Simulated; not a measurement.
# interstitial O in ZnO: molecular dynamics

The plan is to see whether the interstitial stays in its void or moves on. The start is relaxed first. Runs: 150 steps of 1 fs under a Langevin thermostat at 600 K; 250 steps of 1 fs under a Langevin thermostat at 840 K. The host cell (P6_3mc) has 16 atoms; the extra atom is the last.

Method: DFT PBE, plane waves, PAW, scalar-relativistic, collinear spin.

**1. The system as given**

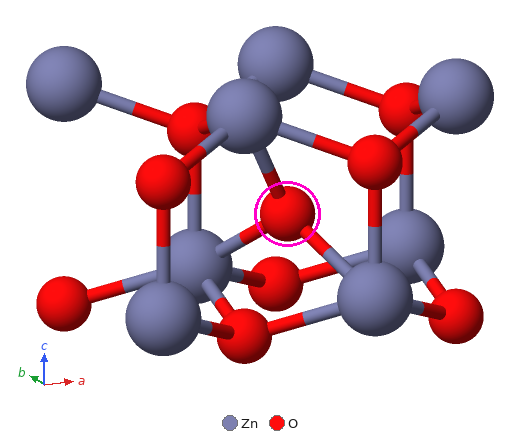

Start, viewed slightly off an axis; zinc blue, oxygen red. Each atom of the cell is drawn once, at one copy chosen for all pictures, so bonds across the cell's faces may be missing. Ringed: O17.

Its coordinates follow in the input file.

**2. Relaxing the start**

File input.yaml:

```yaml
accuracy: low
crystal:
  lattice:
    - [-3.2342, -5.601799, 0.0]
    - [4.8513, -2.800899, 0.0]
    - [0.0, 0.0, 5.1772]
  atoms:
    - { symbol: Zn, position: [0.5, 0.3333333, 0.0] }
    - { symbol: Zn, position: [0.5, 0.6666667, 0.5] }
    - { symbol: O, position: [0.5, 0.3333333, 0.3821] }
    - { symbol: O, position: [0.5, 0.6666667, 0.8821] }
    - { symbol: Zn, position: [0.25, 0.8333333, 0.0] }
    - { symbol: Zn, position: [0.25, 0.1666667, 0.5] }
    - { symbol: O, position: [0.25, 0.8333333, 0.3821] }
    - { symbol: O, position: [0.25, 0.1666667, 0.8821] }
    - { symbol: Zn, position: [0.0, 0.3333333, 0.0] }
    - { symbol: Zn, position: [0.0, 0.6666667, 0.5] }
    - { symbol: O, position: [0.0, 0.3333333, 0.3821] }
    - { symbol: O, position: [0.0, 0.6666667, 0.8821] }
    - { symbol: Zn, position: [0.75, 0.8333333, 0.0] }
    - { symbol: Zn, position: [0.75, 0.1666667, 0.5] }
    - { symbol: O, position: [0.75, 0.8333333, 0.3821] }
    - { symbol: O, position: [0.75, 0.1666667, 0.8821] }
    - { symbol: O, position: [0.3831511, 0.9214388, 0.6901347], spin: 1.0 }
magnetization:
  spin_polarized: true
basis:
  ecutwfc: 420.0
kpoints:
  mp_grid: { grid: [2, 2, 2] }
hamiltonian:
  xc: pbe
  pseudopotentials: { kind: paw, paw: { folder: soft_1 } }
scf:
  occupations: { method: fermi_dirac, width: 0.02 }
  lower_state_search: "off"
relax:
  f_tol: 0.08
  max_steps: 25
  adjacent_minimum: "off"
output:
  write_density: true
  write_potential: true
  elf: true
  volumetric_format: npy
```

On the command line:

```
$ dft run input.yaml --threads 2 --pin off --max-ram 5120MiB --backend cpu --events-out ev --progress --plain --runs-dir out
```

The log of the run, shortened:

```text
Warning: RAYON_NUM_THREADS=2 ignored (pool sized by the plan → 2); use --threads N
[...]
Pseudopotentials: kind: paw
Pseudopotential: Zn, paw, valence charge 12, recommended cutoff 420 eV (normal), <dir>
Pseudopotential: O, paw, valence charge 6, recommended cutoff 420 eV (normal), <dir>
Functional definition: PBE
[...]
Crystal: 17 atoms, lattice volume = 187.594 Å³
Basis set: ecut = 420 eV, 3691 PW (Γ), exchange–correlation on 90×80×72 points (8 copies of the dense FFT grid, shifted against one another)
Bands: 93, of which v1, the nominal top of the filled ones, is band 75 counted from 1 (74 counted from 0)
Symmetry: 1 space group operations
Space group: P1 (ITA 1), of the structure as read, at distance tolerance 5.7e-5 Å
[...]
spin-set hold released at iteration 6 (site moments contracting): the magnetisation degrees of freedom join the quasi-Newton model from the next iteration; the mixer history was flushed
[...]
relax step   1: F+E_penalty+E_count = -31653.89025484 eV  Δ(F+E_penalty+E_count) = +0.000e0 eV  max|allowed force component| = 4.067e0 eV/Å  Δτ_max = 0.0000 Å  (11 SCF iters, dr2 threshold 1.00e-4 eV, accepted)
[...]
relax step   5: F+E_penalty+E_count = -31656.24971025 eV  Δ(F+E_penalty+E_count) = -2.986e-2 eV  max|allowed force component| = 2.883e-1 eV/Å  Δτ_max = 0.2000 Å  (14 SCF iters, accepted)
[...]
relax step   6: F+E_penalty+E_count = -31656.30312770 eV  Δ(F+E_penalty+E_count) = -5.342e-2 eV  max|allowed force component| = 1.259e-1 eV/Å  Δτ_max = 0.1822 Å  (9 SCF iters, dr2 threshold 2.43e-5 eV, accepted)
```

**3. The output, continued: start relaxed**

Output, continued:

```text
preconditioner: auto → Resta (q_TF=auto, 2.628 Å⁻¹)  ε∞=7.4  [insulator: Δε(μ)=0.044 eV  Ē_g=13.089 eV  σ=0.020 eV  W_gap=0.50  n_scr=60 (ndim 8)  ℏωp=33.2 eV  f_vac=0.034  D(μ)=3.49/eV (n_scr^D=18)  ε∞_Penn≈7.4]
spin=Collinear: Resta preconditioning applied to the charge; magnetization (m = ρ↑ − ρ↓) channel mixes plain (no charge-response kernel on spin).
preconditioner: auto → Kerker (q_TF=auto, 2.628 Å⁻¹)  [metal: Δε(μ)=0.044 eV  Ē_g=13.088 eV  σ=0.020 eV  W_gap=0.50  n_scr=60 (ndim 8)  ℏωp=33.2 eV  f_vac=0.034  D(μ)=3.54/eV (n_scr^D=18)]
spin=Collinear: Kerker preconditioning applied to the charge; magnetization (m = ρ↑ − ρ↓) channel mixes plain (no charge-response kernel on spin).
relax step   7: F+E_penalty+E_count = -31656.30695719 eV  Δ(F+E_penalty+E_count) = -3.829e-3 eV  max|allowed force component| = 3.277e-2 eV/Å  Δτ_max = 0.0249 Å  (9 SCF iters, accepted)
NSCF: frozen V_eff on 8 k-points
the band table was solved once a step of the walk had ended and its energy, with any forces and stress, was formed, with the checks that follow a solve (6968 applications of the Hamiltonian). They found nothing against the state; the energy, forces and stress were not computed again (output.eigenvalues in the input reference)
Magnetization: 1.9998 μB (75.9999 up, 74.0001 down)
Absolute magnetization: 2.1937 μB (∫|ρ↑−ρ↓|, with the PAW one-centre terms)
Spin contamination: 0.0064 ħ² per cell (⟨S²⟩ above its minimum at these occupations)
Per-site moments (μB) at R_I (Å): [(0.03317427095716909, 0.7945937101210433), (0.08028728039482852, 0.7891580033784382), (0.18268845032758266, 0.7891580033784382), (0.1335184982995385, 0.7945937101210433), (0.01520911337515535, 0.8054466619947852), (0.06497995814437797, 0.801056849073205), (0.15085749925307293, 0.7935081376009913), (0.12223822047950156, 0.786300382309507), (0.030033699695496175, 0.786300382309507), (0.02290996723278392, 0.7934987235310391), (0.05921479290189131, 0.801056849073205), (0.024907109258895752, 0.7969688503044323), (0.01435080393563879, 0.8049477272291908), (0.06384873730858964, 0.8019965590042487), (0.14600050771967543, 0.7934987235310391), (0.12063100734372728, 0.7863813104770322), (0.6589348975642103, 0.8100664366129948)]
Free energy (F): -31656.306957 eV
Harris-Foulkes:  -31656.306957 eV  (|F-HF|=4.33e-8)
Internal energy: -31656.302156 eV  (E = F + TS)
E sigma→0 (E₀):  -31656.304557 eV
Entropy (-TS):   -0.004801 eV (-0.282 meV/atom)
Fermi energy:    7.919955 eV
[...]
--- Per-component energies (eV) ---
  E_band       = 324.369515
  E_kinetic    = 2695.138037
  E_local      = -17722.467683  (includes V_loc(G=0)·N_el)
  E_nonlocal   = 7068.871962
  E_hartree    = 6640.076300
  E_xc         = -1268.409615
  E_vxc        = -1226.584566  (∫ρ·V_xc dr)
  E_paw        = -16660.325375  (= ΣΔE_a)
  E_vpaw       = -3770.752181  (= ΣTr[D̂ρ^β])
  E_aug_tail   = 0.004984  (compensation charges beyond the density's cutoff)
  E_ewald      = -12409.190766
  E_smearing   = -0.004801  (= −TS)
  E_closure    = 0.000000  (closes the sum)
  Σ components = -31656.306957   (vs F -31656.306957, Δ=0.00e0)
--- Forces (eV/Å), atoms counted from 1 ---
  atom   1  Zn    -0.00904194     0.00249728     0.00191164
  atom   2  Zn     0.01085719    -0.00557049    -0.00128209
  atom   3  O      0.00523701    -0.00520158    -0.01849921
  atom   4  O     -0.01039857     0.00367964    -0.00285873
  atom   5  Zn     0.00544729     0.01411151     0.00592760
  atom   6  Zn     0.01443070     0.02289810    -0.01006461
  atom   7  O     -0.00647531    -0.01391593    -0.00135613
  atom   8  O     -0.00491626    -0.01330973    -0.00061255
  atom   9  Zn     0.00353610    -0.00357032     0.00244295
  atom  10  Zn    -0.00347070     0.00148094    -0.00102808
  atom  11  O     -0.00187926     0.00653877     0.00054782
  atom  12  O      0.01159178     0.00489425     0.00324788
  atom  13  Zn    -0.00314853    -0.01262119    -0.00390818
  atom  14  Zn    -0.00795773    -0.02629104    -0.00713543
  atom  15  O      0.00425555     0.01352270     0.00044834
  atom  16  O      0.00416615     0.01461672    -0.00055911
  atom  17  O     -0.01222955    -0.00377750     0.03277253
  max |Σ_I F_I| component: 1.79e-5 eV/Å
--- Band table (eV; the first three rows and the last of 16) ---
  k-point 0 ↑: bands = ["-11.2237", "-10.1135", "-9.8254", "-9.7313", "-9.7297", "-9.6335", "-9.5064", "-9.4747", "-9.3581", "0.9752", "1.0160", "1.2952", "1.7468", "1.7694", "1.8064", "1.8913", "1.9065", "1.9814", "2.0228", "2.0365", "2.0942", "2.1402", "2.2179", "2.2943", "2.3546", "2.3662", "2.4139", "2.4416", "2.6136", "2.6742", "2.6832", "2.7484", "2.7730", "2.8148", "2.9281", "2.9762", "2.9800", "3.0575", "3.0855", "3.1586", "3.1858", "3.2129", "3.2621", "3.2776", "3.3078", "3.3142", "3.3959", "3.4941", "3.5033", "3.5746", "3.6636", "3.6853", "3.8465", "3.9984", "4.1119", "4.4031", "4.4339", "4.5258", "4.8823", "4.9211", "5.1407", "5.1527", "5.5937", "5.9124", "6.1958", "6.3799", "6.4124", "6.6194", "6.7453", "6.8476", "7.1644", "7.4630", "7.5171", "7.5721", "7.6603", "7.6693", "9.1923", "13.4402", "13.6640", "14.1696", "14.5770", "14.7497", "15.5294", "15.7887", "15.8108", "15.9662", "16.2536", "16.6521", "16.7337", "17.3282", "18.2853", "18.8674", "18.9722"]
  k-point 1 ↑: bands = ["-11.0581", "-10.2074", "-9.9335", "-9.7033", "-9.6390", "-9.6221", "-9.5902", "-9.5627", "-9.2502", "0.7497", "0.8328", "1.1501", "1.5355", "1.6567", "1.6637", "1.7545", "1.7704", "1.8264", "1.9299", "1.9353", "1.9497", "2.0078", "2.0091", "2.1255", "2.1404", "2.3091", "2.3290", "2.3917", "2.4439", "2.5427", "2.5505", "2.6646", "2.6988", "2.9264", "2.9775", "3.0072", "3.0492", "3.0902", "3.1092", "3.1913", "3.1938", "3.2895", "3.2924", "3.3290", "3.3622", "3.3841", "3.3962", "3.4836", "3.5316", "3.6628", "3.8861", "4.0062", "4.0140", "4.2070", "4.3043", "4.5921", "4.7134", "5.2680", "5.3183", "5.4918", "5.6771", "5.7345", "5.8919", "6.0653", "6.1626", "6.3165", "6.3823", "6.4555", "6.6366", "6.6718", "7.0159", "7.1157", "7.2532", "7.2703", "7.5092", "7.7307", "11.7497", "11.7561", "13.5207", "14.0310", "14.5841", "14.7027", "15.3375", "15.5034", "15.9634", "16.2236", "16.5832", "16.6214", "16.8719", "17.1208", "17.8517", "17.8656", "17.9242"]
  k-point 2 ↑: bands = ["-11.0644", "-10.2683", "-9.8846", "-9.7761", "-9.7165", "-9.6204", "-9.5485", "-9.4824", "-9.2641", "0.9571", "1.0900", "1.2587", "1.6431", "1.7365", "1.7857", "1.8057", "1.9029", "1.9798", "2.0146", "2.0275", "2.0831", "2.1295", "2.2060", "2.2823", "2.3108", "2.3301", "2.3649", "2.5068", "2.5539", "2.5834", "2.6321", "2.7542", "2.7902", "2.7980", "2.9325", "2.9910", "3.0378", "3.0638", "3.1140", "3.1178", "3.2633", "3.2875", "3.3129", "3.3361", "3.3603", "3.3632", "3.3874", "3.4079", "3.4344", "3.4694", "3.6468", "3.6796", "3.9266", "4.0104", "4.0958", "4.2660", "4.2983", "4.9223", "5.1413", "5.1924", "5.2592", "5.6230", "5.7268", "5.9471", "6.1222", "6.3938", "6.4595", "6.5562", "6.7399", "6.8464", "6.9773", "7.1102", "7.2454", "7.3014", "7.5395", "7.5526", "11.4595", "11.6267", "14.1151", "14.1406", "14.3689", "14.8856", "14.9892", "15.2150", "15.5260", "16.0454", "16.1285", "16.3259", "16.9051", "17.3727", "17.7789", "18.6349", "18.8642"]
  k-point 7 ↓: bands = ["-10.1635", "-9.9254", "-9.7450", "-9.5966", "-9.5503", "-9.5001", "-9.4955", "-9.4471", "-8.5557", "1.1472", "1.2564", "1.3996", "1.5309", "1.5497", "1.6885", "1.7045", "1.8872", "1.9287", "1.9448", "2.0991", "2.1310", "2.1552", "2.2072", "2.2376", "2.2730", "2.3181", "2.3529", "2.3769", "2.4179", "2.4603", "2.4908", "2.6731", "2.6842", "2.9299", "2.9634", "3.0463", "3.1263", "3.1415", "3.1710", "3.1948", "3.2473", "3.2866", "3.2925", "3.3194", "3.3249", "3.3651", "3.3835", "3.4145", "3.5025", "4.3304", "4.3728", "4.4782", "4.6460", "4.6564", "4.8003", "4.8472", "4.9435", "5.1515", "5.5479", "5.9361", "6.0436", "6.0465", "6.1727", "6.2581", "6.3028", "6.3890", "6.4062", "6.4789", "6.5124", "6.6873", "6.7368", "6.8858", "6.9995", "7.6639", "7.9889", "8.4420", "13.2211", "13.4004", "13.4746", "13.7346", "13.8873", "14.1315", "14.2037", "14.6585", "16.1137", "16.2606", "16.6443", "16.9225", "17.3739", "17.8270", "17.9292", "18.3038", "18.5297"]
--- Relaxed structure (7 steps of the walk, 7 accepted, 0 SCFs on fresh bases) ---
  F+E_penalty+E_count = -31656.30695719 eV   max|allowed force component| = 3.277e-2 eV/Å
  atoms:
    - { symbol: Zn, position: [0.4927534432700296, 0.30292314539506054, -0.003272175308653512] }
    - { symbol: Zn, position: [0.49324120072453786, 0.6764515165105336, 0.4968871508883354] }
    - { symbol: O, position: [0.492807849058396, 0.3548297495298571, 0.3726055296412806] }
    - { symbol: O, position: [0.49404683945981115, 0.6330617701079848, 0.8926490377274228] }
    - { symbol: Zn, position: [0.2505898196341966, 0.8300573513440539, -0.014171330206137605] }
    - { symbol: Zn, position: [0.24631842456155595, 0.15826173018671116, 0.5097829526714003] }
    - { symbol: O, position: [0.2276392034255033, 0.8208404363856054, 0.3617580672544847] }
    - { symbol: O, position: [0.22164302873783032, 0.17221221690473976, 0.9048457201358215] }
    - { symbol: Zn, position: [-0.00741937388248301, 0.35407768924303323, 0.027052399368803753] }
    - { symbol: Zn, position: [-0.006606718757931701, 0.6542611705986909, 0.5028899915474754] }
    - { symbol: O, position: [-0.007256010681130659, 0.3162115809611351, 0.40434256599092294] }
    - { symbol: O, position: [-0.0059278444124301055, 0.6700299334508245, 0.8774157178021146] }
    - { symbol: Zn, position: [0.7375843582615424, 0.829485417342918, -0.01308990307103419] }
    - { symbol: Zn, position: [0.7389688051847592, 0.1580000454322027, 0.5101354265607863] }
    - { symbol: O, position: [0.7588266987782638, 0.8209680841418627, 0.3627812321839488] }
    - { symbol: O, position: [0.7637988276151013, 0.171677166328856, 0.9048445732886388] }
    - { symbol: O, position: [0.49214254902244847, 0.9980897961359314, 0.64947774352439] }
```

Run time: 72 s. Hardware: 2 threads of Arm Neoverse V2, shared host; peak memory 0.63 GiB.

Relaxation path:

```csv
step,energy from step 1 (eV/cell),largest force component (eV/Å)
1,0.0000,4.0671
2,-1.4426,2.0063
3,-2.2116,0.5442
4,-2.3296,0.2942
5,-2.3595,0.2883
6,-2.4129,0.1259
7,-2.4167,0.0328
```

Step 1 is the start.

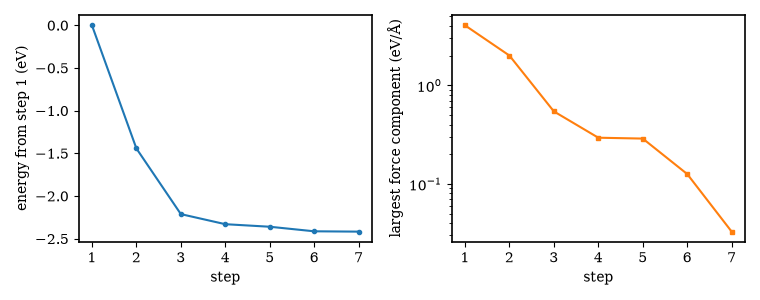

Energy and largest force along the relaxation.

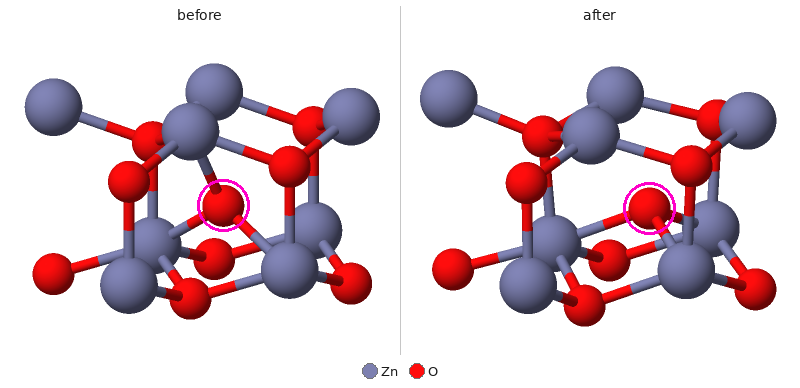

Before and after, at one scale. Each atom of the cell is drawn once, at one copy chosen for all pictures, so bonds across the cell's faces may be missing.

The atom that moved most is O17, by 0.85 Å.

**4. Run 1**

150 steps of 1 fs under a Langevin thermostat at 600 K, from the relaxed start.

File input.yaml:

```yaml
accuracy: low
crystal:
  lattice:
    - [-3.2342, -5.601799, 0.0]
    - [4.8513, -2.800899, 0.0]
    - [0.0, 0.0, 5.1772]
  atoms:
    - { symbol: Zn, position: [0.49275344, 0.30292315, -0.00327218] }
    - { symbol: Zn, position: [0.4932412, 0.67645152, 0.49688715], spin: 0.08 }
    - { symbol: O, position: [0.49280785, 0.35482975, 0.37260553], spin: 0.18 }
    - { symbol: O, position: [0.49404684, 0.63306177, 0.89264904], spin: 0.13 }
    - { symbol: Zn, position: [0.25058982, 0.83005735, -0.01417133] }
    - { symbol: Zn, position: [0.24631842, 0.15826173, 0.50978295], spin: 0.06 }
    - { symbol: O, position: [0.2276392, 0.82084044, 0.36175807], spin: 0.15 }
    - { symbol: O, position: [0.22164303, 0.17221222, 0.90484572], spin: 0.12 }
    - { symbol: Zn, position: [-0.00741937, 0.35407769, 0.0270524] }
    - { symbol: Zn, position: [-0.00660672, 0.65426117, 0.50288999] }
    - { symbol: O, position: [-0.00725601, 0.31621158, 0.40434257], spin: 0.06 }
    - { symbol: O, position: [-0.00592784, 0.67002993, 0.87741572] }
    - { symbol: Zn, position: [0.73758436, 0.82948542, -0.0130899] }
    - { symbol: Zn, position: [0.73896881, 0.15800005, 0.51013543], spin: 0.06 }
    - { symbol: O, position: [0.7588267, 0.82096808, 0.36278123], spin: 0.15 }
    - { symbol: O, position: [0.76379883, 0.17167717, 0.90484457], spin: 0.12 }
    - { symbol: O, position: [0.49214255, 0.9980898, 0.64947774], spin: 0.66 }
magnetization:
  spin_polarized: true
basis:
  ecutwfc: 420.0
kpoints:
  mp_grid: { grid: [2, 2, 2] }
hamiltonian:
  xc: pbe
  pseudopotentials: { kind: paw, paw: { folder: soft_1 } }
scf:
  occupations: { method: fermi_dirac, width: 0.02 }
  lower_state_search: "off"
md:
  timestep: 1
  n_steps: 150
  ensemble: nvt_langevin
  temperature: 600.0
  initial_velocities: maxwell_boltzmann
  seed: 565033
  friction: 0.005
```

On the command line:

```
$ dft run input.yaml --threads 2 --pin off --max-ram 5120MiB --backend cpu --events-out ev --progress --plain --runs-dir out
```

The log of the run, shortened:

```text
Warning: md: disabling space-group detection — thermal motion breaks the input geometry's symmetry, so no spatial operation reduces the k-mesh or symmetrises the density; time reversal is kept, so that k and −k are solved as one point where they differ and the mesh holds both, and exact [...]
Warning: RAYON_NUM_THREADS=2 ignored (pool sized by the plan → 2); use --threads N
[...]
[... 4 set-up lines as earlier in the session ...]
[...]
md step     2: t =     2.00 fs  T =   575.2 K  F+E_penalty+E_count = -31656.29138451 eV  E_kin = 1.263853 eV  (10 SCF iters)
[...]
md step     4: t =     4.00 fs  T =   539.8 K  F+E_penalty+E_count = -31656.24800101 eV  E_kin = 1.186206 eV  (9 SCF iters)
[...]
md step     6: t =     6.00 fs  T =   487.2 K  F+E_penalty+E_count = -31656.18164422 eV  E_kin = 1.070559 eV  (9 SCF iters)
md step     7: t =     7.00 fs  T =   467.9 K  F+E_penalty+E_count = -31656.14299355 eV  E_kin = 1.028166 eV  (9 SCF iters)
md step     8: t =     8.00 fs  T =   455.9 K  F+E_penalty+E_count = -31656.10191517 eV  E_kin = 1.001695 eV  (9 SCF iters)
```

**5. More of the same log: dynamics from the start**

Output, continued, shortened:

```text
md step     9: t =     9.00 fs  T =   455.4 K  F+E_penalty+E_count = -31656.05709250 eV  E_kin = 1.000618 eV  (9 SCF iters)
[...]
md step    27: t =    27.00 fs  T =   374.4 K  F+E_penalty+E_count = -31655.57352124 eV  E_kin = 0.822814 eV  (9 SCF iters)
[...]
md step    45: t =    45.00 fs  T =   262.3 K  F+E_penalty+E_count = -31655.22805576 eV  E_kin = 0.576388 eV  (9 SCF iters)
[...]
  atom   3  O     -0.17700311    -0.75239734    -0.42613479
  atom   4  O      0.82875760    -0.48166651     0.12661972
  atom   5  Zn     0.32534746     0.02553910     0.82964422
  atom   6  Zn     0.92120904     0.53631116    -0.16458321
  atom   7  O     -0.75836834     0.33852106    -1.03393551
  atom   8  O     -0.84850578    -0.32964776    -0.04857377
[...]
--- MD trajectory: 150 steps, t = 0.0 → 150.0 fs ---
  final state: T = 464.7 K   F+E_penalty+E_count = -31655.41690603 eV   E_kin = 1.021108 eV
```

It took 21 min on 2 threads of Arm Neoverse V2, shared host; peak memory 0.68 GiB.

[end of part 1 of 3]
